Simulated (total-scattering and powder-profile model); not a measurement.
# How small crystallites broaden the lines of NaAg₂

NaAg₂ (space group Fd3̄m, No. 227); a = 7.923 Å. The lines were simulated for Cu Kα₁ radiation with everything equal but the crystallites: large ones, ones of 30 nm and 20 nm, and ones with a microstrain of 0.1 %. The left panel shows the shape that the simulation gives one line, without its neighbours; the right one shows the widths of all lines.

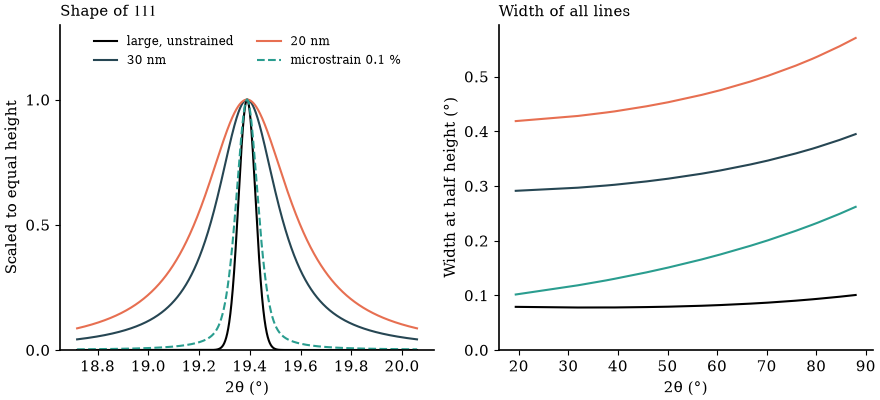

(111) at 19.4° is 0.079° wide for large, unstrained crystallites, which is the instrument's share, and 0.419° for crystallites of 20 nm. Scherrer's formula D = 0.9λ/(β cos θ), with the difference of 0.340° as β, gives 24 nm against the 20 nm put in; the two widths don't simply add, since the instrument's part is Gaussian and that of the size Lorentzian. Microstrain, a spread of the lattice constants, broadens lines by 4ε tan θ and so acts most at high angles (0.102° to 0.262° wide over this range at 0.1 %), while the size broadens them by 1/cos θ, nearly evenly at low angles. That difference tells the two apart.
